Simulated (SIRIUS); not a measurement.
System: CaSe, space group Fm-3m (No. 225).

Starting cell:
```
Se Ca
1.0
     0.00000    2.95600    2.95600
     2.95600    0.00000    2.95600
     2.95600    2.95600    0.00000
Se Ca
1 1
Direct
  0.50000 0.50000 0.50000
  0.00000 0.00000 0.00000
```

Computed with SIRIUS 7.12.0: all-electron LAPW DFT, no spin polarisation; energies at scaled volumes of the given cell, shape and fractions fixed, counted from the fit's minimum, third-order Birch-Murnaghan fit. Level: PBEsol.

k mesh 8×8×8; occupations Fermi–Dirac; smearing width 0.05 eV; potentials all electron FP LAPW; program settings basis apw+lo standard, gk cutoff 3.5 1/bohr, pw cutoff 20 1/bohr.

What does the calculation give for the energy against volume? The volume takes the values 24.28, 24.80, 25.31, 25.83, 26.35, 26.86, 27.38 Å³/atom.

A third-order Birch–Murnaghan fit gives V0 = 25.25 Å³/atom, B0 = 52.5 GPa and B′ = 4.5. The energy is 6.59 meV/atom at volume 24.28 Å³/atom and 25.37 meV/atom at 27.38 Å³/atom; the lowest computed point is at volume 25.31 Å³/atom (0.04 meV/atom).

| volume (Å³/atom) | energy (meV/atom) |
| --- | --- |
| 24.28 | 6.59 |
| 24.80 | 1.30 |
| 25.31 | 0.04 |
| 25.83 | 2.19 |
| 26.35 | 7.15 |
| 26.86 | 15.02 |
| 27.38 | 25.37 |

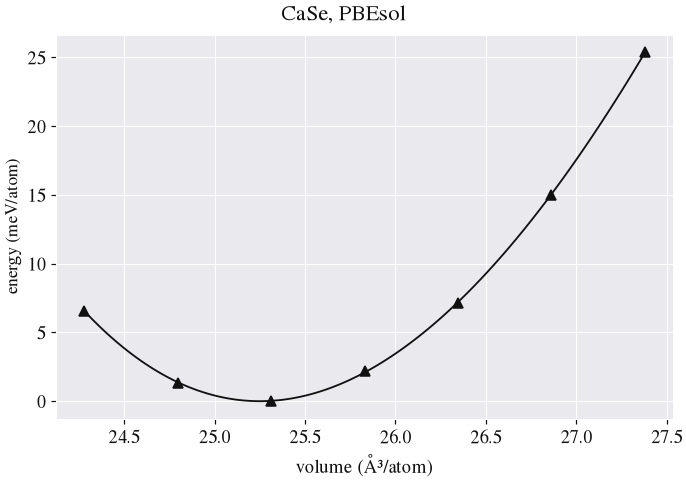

A run of the PBEsol equation of state behind this (2 atoms in its input) took 6.2 min (wall time) on one thread of Arm Neoverse V1. The host was shared with other jobs, which can slow a run.
